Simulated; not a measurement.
# Heat capacity of SnS from its phonons

SnS, cubic, space group Fm3̄m (No. 225); a = 5.739 Å. The phonons behind the curve were computed with PBEsol by linear response on a 4 × 4 × 4 mesh of wavevectors (a plane-wave cutoff of 420 eV and 8 × 8 × 8 k-points), at the computed lattice constants.

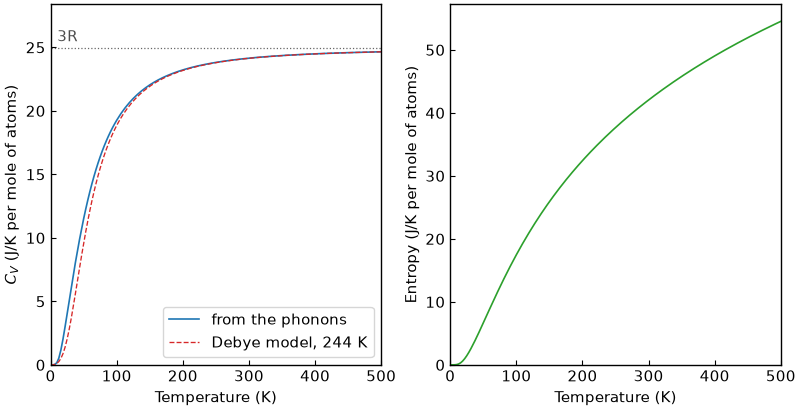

At 300 K the heat capacity is 24.1 J/K per mole of atoms, 97 % of the classical 3R = 24.9. It passes half of the classical value at 54 K. The highest phonon frequency is 238 cm⁻¹, which corresponds to 342 K: far below that temperature the stiffest modes are hardly excited. The dashed line is a Debye model with 244 K, taken from the second moment of the spectrum. It departs most near 34 K, where it is 2.5 J/K lower than the sum over the computed modes. The vibrational entropy at 300 K is 42.0 J/K per mole of atoms. The calculation is harmonic and at constant volume, so a measured heat capacity at constant pressure lies somewhat higher at high temperature.

The lowest polar modes of SnS at the zone centre depend strongly on volume, functional and k-points, so their values here are no measure of the real ones.

Measured cost: 83 s on 4 threads of AMD EPYC 7R43 (Zen 3), shared host (DFPT phonons, PBEsol, SnS, 2 atoms, k-mesh 8×8×8, cutoff 420 eV, q-mesh 4×4×4).
